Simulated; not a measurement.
# The vacancy V_O in GaBO3 (R-3c) at charge +1, part 2 of 2

Aim: the structure, spin and electronic states of V_O in GaBO3 (R-3c) with charge +1. The model is a cell of 80 host atoms with 1 O taken out.

Plane-wave PAW DFT, PBEsol; relaxation and single points of a defect supercell at fixed charge in a uniform background.

So far: Starting point; Relaxing the atoms, PBEsol.

## Step 3: Single point on the relaxed structure

Level of this step: plane-wave PAW DFT, PBEsol; single point of a charged defect supercell on the structure relaxed with PBEsol.

The relaxed structure is kept and the sampling changed to a 2×2×2 shifted mesh. This run also reports how far each state near the gap is spread, and the spin density at the nuclei.

The sampling is now a 2×2×2 shifted mesh.

Contents of qp1_M1.point/input.yaml:

```yaml
crystal:
  checkpoint: "../qp1_M1.relax.run"
  host: checkpoint
total_charge: 1
basis:
  ecutwfc: 420
  xc_grid: 2
hamiltonian:
  xc: pbesol
kpoints:
  mp_grid: { grid: [2, 2, 2], shift: [0.5, 0.5, 0.5] }
magnetization:
  spin_polarized: true
  initial_magnetization: 1
  spin_locking: { lock_magnetization: hard }
scf:
  occupations: { method: fermi_dirac, width: 0.01 }
  max_iter: 100
output:
  forces: true
  eigenvalues: true
  charged_corrections:
    epsilon: [3.9, 3.9, 3.48]
    static_epsilon: [10.39, 10.39, 11.08]
    defect_position: [0.625, 0.474462, 0.275538]
  eigenstates: { localisation: true }
  populations: true
  efg: {}
checkpoint:
  read: "../qp1_M1.relax.run"
  write: "../qp1_M1.point.run"
  compress: false
  write_wavefunctions: false
  write_every: 100000
```

On the command line:

```console
dft run input.yaml --threads 4 --pin off --max-ram 7536MiB --backend cpu --events-out ev --progress --plain --runs-dir out
```

Numbers of over 12 decimals in the logs are rounded to 6 here.

The program printed:

```text
[...]
crystal.checkpoint: the structure is that of <dir>, a `relax` run, at its step 6: its result, under pbesol at a charge of 1 e; 79 atoms read, 0 with a starting moment; crystal.structure_sha256 for this input is
[...]
Crystal: 79 atoms, lattice volume = 688.139 Å³
Basis set: ecut = 420 eV, 13447 PW (Γ), exchange–correlation on 150×150×150 points (8 copies of the dense FFT grid, shifted against one another)
Bands: 348, of which v1, the nominal top of the filled ones, is band 269 counted from 1 (268 counted from 0)
Symmetry: 1 space group operations
[...]
k-points: 4 of 8 (time reversal used)
[...]
Stability of the state it starts from, as read at its close in the collinear treatment: not read negative (Ritz values of 1 − χ₀K, real part plus size of imaginary part, from 1.0 to 1.3, by its mixing steps under no symmetry); [...]
Starting moments: Σ|m| = 1 μB on 79 of 79 sites; this step starts from the density that it was given
[...]
iter 1 solved again at ethr=2.23e-6 eV; its pass at ethr=3.10e-3 eV (dr2=1.20e-2 eV) is discarded
[...]
SCF iter   8: F=-88752.840771 eV  HF=-88752.840771 eV  |F-HF|=7.90e-9  |Δ(HF+E_count)|=   1.87e-8  Δρ=1.00e-6 (↑9.40e-7 ↓1.00e-6)  dr2=1.62e-8  dr2_m=5.00e-10  M=1.000 μB ∫|m|=1.040 μB  ethr=1.29e-11  ⟨swp⟩=4.0  Hψ=7589  notcnv=0
SCF 1 converged in 8 iterations: F = -88752.840771 eV  dr2 = 1.62e-8
[...]
SCF converged after 8 iterations
[...]
Magnetization: 1.0000 μB (269.0000 up, 268.0000 down)
Absolute magnetization: 1.0391 μB (∫|ρ↑−ρ↓|, with the PAW one-centre terms)
[...]
Per-site moments (μB) at R_I (Å): [(5.243361920965864e-6, 0.815358), (2.83535916266214e-5, 0.810103), (0.000332825, 0.569489), [... 76 left out ...]
Free energy (F): -88752.840771 eV
[...]
Internal energy: -88752.840771 eV  (E = F + TS)
E sigma→0 (E₀):  -88752.840771 eV
Fermi energy:    10.021334 (↑ 10.744273, ↓ 8.932726) eV
[...]
--- Forces (eV/Å), atoms counted from 1 ---
  atom   1  Ga    -0.00016333     0.00057851     0.00026449
  atom   2  Ga     0.00469424    -0.00179506    -0.00355744
  [... 12 atoms left out ...]
  atom  15  O      0.00969340    -0.02040589    -0.00404861
  [... 9 atoms left out ...]
  atom  25  O     -0.14267862     0.07801639    -0.01890260
  [... 2 atoms left out ...]
  atom  28  O      0.01728405    -0.04878081    -0.03393406
  [... 12 atoms left out ...]
  atom  41  Ga    -0.05794216     0.02059627     0.04237281
  [... 3 atoms left out ...]
  atom  45  O      0.08070417    -0.02744760     0.00528269
  atom  46  O      0.01200624    -0.01822065     0.00329236
  [... 15 atoms left out ...]
  atom  62  B      0.15086617    -0.26239843     0.00127499
  [... 4 atoms left out ...]
  atom  67  O      0.03438298    -0.04018033     0.03471790
  [... 3 atoms left out ...]
  atom  71  Ga     0.01304015     0.06224621    -0.04310132
  [... 4 atoms left out ...]
  atom  76  O      0.00314177     0.16192493     0.01766428
  [... 3 atoms left out ...]
  max |Σ_I F_I| component: 1.36e-5 eV/Å
--- PAW observables at the nuclei: V_zz in 10²¹ V/m², potentials from the cell's mean, atoms counted from 1 ---
  [... 28 lines on atoms farther from the defect left out ...]
  atom  15  O  V_zz =    -8.889052   η = 0.2027   by run symmetry: allowed
            electrostatic potential = -623.540686 V   contact ρ = 2141.771391 e/Å³   contact ρ_s (e/Å³): all electrons +0.133350, valence +0.153654
  [... 18 lines on atoms farther from the defect left out ...]
  atom  25  O  V_zz =    -7.365974   η = 0.2743   by run symmetry: allowed
[...]
atom  28  O  V_zz =    -8.043514   η = 0.1376   by run symmetry: allowed
[...]
atom  41  Ga V_zz =    +4.723136   η = 0.3134   by run symmetry: allowed
[...]
atom  45  O  V_zz =    -9.608337   η = 0.1419   by run symmetry: allowed
[...]
atom  46  O  V_zz =    -8.887992   η = 0.2022   by run symmetry: allowed
[...]
atom  62  B  V_zz =    +2.577679   η = 0.8886   by run symmetry: allowed
[...]
atom  67  O  V_zz =    -8.044298   η = 0.1376   by run symmetry: allowed
[...]
atom  71  Ga V_zz =    +4.724761   η = 0.3139   by run symmetry: allowed
[...]
atom  76  O  V_zz =    -7.370111   η = 0.2727   by run symmetry: allowed
[...]
F Makov-Payne    = n/a  (the rows are of the electrons' constant alone; dft place-levels tells what screens the charge)
[...]
--- Band table (eV; the first three rows and the last of 8) ---
[...]
[... further k-points left out ...]
--- Löwdin populations: 79 sites ---
  site symbol       q [e]    m [muB]
     0     Ga     11.9589     0.0002
     1     Ga     11.9590     0.0006
  [... 12 atoms left out ...]
    14      O      6.4759     0.0148
  [... 9 atoms left out ...]
    24      O      6.4326     0.0470
  [... 2 atoms left out ...]
    27      O      6.4798     0.0140
  [... 12 atoms left out ...]
    40     Ga     12.0094     0.1112
  [... 3 atoms left out ...]
    44      O      6.4812     0.0124
    45      O      6.4759     0.0149
  [... 15 atoms left out ...]
    61      B      2.5439     0.4371
  [... 4 atoms left out ...]
    66      O      6.4799     0.0140
  [... 3 atoms left out ...]
    70     Ga     12.0091     0.1107
  [... 4 atoms left out ...]
    75      O      6.4327     0.0471
  [... 3 atoms left out ...]
  spilling = 0.004446 (of n_electrons = 537.000000)
```

The job ended after 3.4 min (4 threads of Intel Xeon Platinum 8259CL at 2.50GHz (Skylake/Cascade Lake), shared host; peak memory 5.1 GiB; 12 min of CPU time).

Under PBEsol at a 2×2×2 shifted mesh the largest force component on this structure is 0.26 eV/Å, so it isn't at rest in these settings.

From eigenstates.tsv, first k-point; energies on the run's zero. The participation number counts the atoms that a state is spread over, of 79; bands count from 0.

```
spin  band  energy (eV)  occupation  participation  largest share on  share
down   262        7.338        1.00           31.5               O35   0.07
down   263        7.355        1.00           30.2               O15   0.07
down   264        7.391        1.00           33.8               O18   0.05
down   265        7.396        1.00           31.0               O64   0.06
down   266        7.428        1.00           33.5               O75   0.07
down   267        7.439        1.00           35.2               O20   0.05
down   268       10.422        0.00           10.5               B62   0.25
down   269       11.976        0.00           54.1              Ga60   0.04
down   270       12.409        0.00           43.7               B62   0.06
down   271       12.669        0.00           21.2              Ga71   0.13
down   272       13.168        0.00           29.0               B62   0.10
  up   263        7.345        1.00           30.4               O15   0.07
  up   264        7.385        1.00           34.2               O18   0.05
  up   265        7.392        1.00           30.3               O37   0.06
  up   266        7.421        1.00           35.3               O57   0.06
  up   267        7.434        1.00           36.0               O20   0.05
  up   268        9.391        1.00            6.9               B62   0.34
  up   269       11.868        0.00           57.3               B62   0.05
  up   270       12.216        0.00           28.4              Ga71   0.11
  up   271       12.446        0.00           27.0               B62   0.11
  up   272       12.880        0.00           21.7               B62   0.11
  up   273       13.226        0.00           42.2               B62   0.08
```

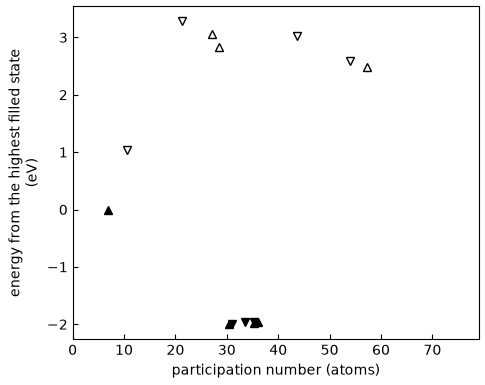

States next to the filling edge at the first k-point: energy against spread. Filled marks are occupied, open marks empty; triangles up and down are the spins.

Under PBEsol at the first k-point of a 2×2×2 shifted mesh, the highest filled state is spin up, spread over 7 of 79 atoms, and the lowest empty one, 1.03 eV above it, is spin down, spread over 11 of 79 atoms.

Löwdin populations of the atoms near the centre, and their excess over far atoms of the same element, which can also hold differences between inequivalent host sites (the log counts sites from 0):

```
atom  distance from the centre (Å)  electrons  excess
 B62                          1.51      2.544   0.136
Ga41                          2.14     12.009   0.050
Ga71                          2.14     12.009   0.050
 O76                          2.38      6.433  -0.048
 O25                          2.38      6.433  -0.048
 O67                          2.65      6.480  -0.001
 O28                          2.65      6.480  -0.001
 O46                          2.73      6.476  -0.005
```

The largest moments in the atoms' spheres: B62 0.07, O76 0.04, O25 0.04, Ga41 0.01, Ga71 0.01, O28 0.01 μB.

Contact couplings A = (2/3) μ0 ge μB gN μN ρs / (2S h), for each element's most abundant magnetic isotope:

```
atom  isotope  distance from the centre (Å)  contact spin density (e/Å³)  A (MHz)
Ga41     69Ga                          2.14                         2.15    342.4
Ga71     69Ga                          2.14                         2.13    339.9
 B62      11B                          1.51                         1.09    230.9
Ga42     69Ga                          4.14                        0.682    108.7
Ga70     69Ga                          4.14                        0.681    108.6
 O25      17O                          2.38                        0.468    -42.0
 O76      17O                          2.38                        0.468    -42.0
Ga12     69Ga                          4.31                        0.160     25.5
Ga11     69Ga                          4.32                        0.160     25.5
Ga51     69Ga                          4.79                        0.111     17.7
```

From the caveats of place-levels on the PBEsol run of this state at a 2×2×2 shifted mesh, each cut to its opening words:

- charge +1 (1 μB): the far atoms show a dipole or second moment of the defect's charge, for which the correction takes or leaves out 0.081 eV: further moments aren't read, and [...]
- charge +1 (1 μB): its displacements don't fall off away from the defect: farther atoms stand 0.028 Å off the host's places

## Step 4: What came out

| Property | Result |
| --- | --- |
| charge | +1 |
| total moment | 1.00 μB, locked in the input |
| energy gained in the first finished relaxation of this state as set up | 3.35 eV, from the randomly displaced start |
| largest displacement from the ideal sites | 0.15 Å |
| atoms nearest to the centre | B 1.51, Ga 2.14, Ga 2.14, O 2.38, O 2.38, O 2.65, O 2.65 Å |
| highest filled state at the first k-point | spin up, spread over 7 of 79 atoms |
| lowest empty state at the first k-point | 1.03 eV above it, spin down, spread over 11 of 79 atoms |

What this shows: At charge +1 the cell relaxes by 3.35 eV from its start (a figure that depends in part on that start) in its first finished relaxation; after the last one (PBEsol) atoms stand up to 0.15 Å from the ideal sites; at the first k-point the highest filled state is spread over 7 of 79 atoms and the lowest empty one lies 1.03 eV above it. place-levels (PBEsol) holds charge +1 at 1 μB, and puts (+2/+1) at 3.00 eV (no change of the lowest state) and (+1/0) at 1.94 eV (no change of the lowest state) above the valence top, with a gap of 4.17 eV. The energy fell by 3.345 eV from the randomly displaced start; against the sites as typed, Ga71 ends farthest off, by 0.15 Å, once the mean shift is taken out. Against a neutral run at the same places, place-levels reads the difference in charge as narrow (1.32 Å where it is widest against the cell, wide from 1.32 Å); the carrier so read can be that of either run. Limits: PBEsol makes the gap too small and tends to spread out bound carriers; force components of up to 0.26 eV/Å remain in a run at the final settings.

[Logs are printed without paths, hosts, clocks, repeated set-up lines and the standing remarks that a program may print on its own settings, such as how far it seeks lower states.]

[Hosts, paths, dates, database ids (printed as entryN), source tags and the programs' standing remarks are cut or masked in the printed files.]

[A defect's name tells the site on which it was built; relaxed atoms can leave that site.]

[For some hosts the program warned that the k-mesh of the response run may be too coarse for force constants and the static dielectric constant; such warnings are not shown here.]
